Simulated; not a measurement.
# Which transitions make the dielectric constant of BAs?

BAs in the cubic space group F4̄3m, with a = 4.777 Å. The run used PBE, for independent particles, on a mesh of 12 × 12 × 12 k-points with the bands interpolated in between, with Gaussian lines of 0.17 eV full width.

By the Kramers–Kronig relation, ε₂ at all energies fixes ε₁ at zero, which with the ions held still is ε∞.

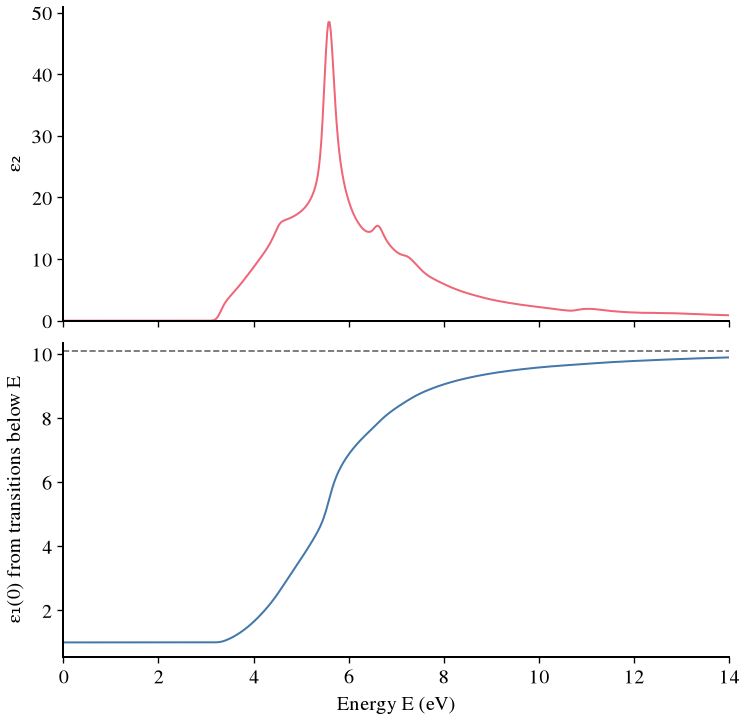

The lower curve adds up the transitions by ε₁(0) = 1 + (2/π) ∫ ε₂(E)/E dE, from zero to the energy on the axis. The dashed line marks where the run's own curve of ε₁ starts, 10.10. Half of what exceeds 1 is reached at 5.6 eV; transitions above 8 eV add 1.05. The integral ends at 9.89, so a small part comes from transitions beyond the plot. Weighted with E instead of 1/E, the same integral counts electrons: up to 14 eV it comes to 6.6 electrons for each BAs.

Without local fields ε∞ as a rule comes out larger than with them. Excitons are missing, so measured absorption is stronger near its onset. Since PBE tends to underestimate gaps, a measured ε∞ is probably lower.

Values given without a source come from calculations.

The run (SCF, optical response and bands, PBE, BAs, 2 atoms, k-mesh 8×8×8, cutoff 420 eV, dense mesh 12×12×12) took 26 s on 2 threads of Intel Xeon at 2.80GHz (Skylake/Cascade Lake), shared host.
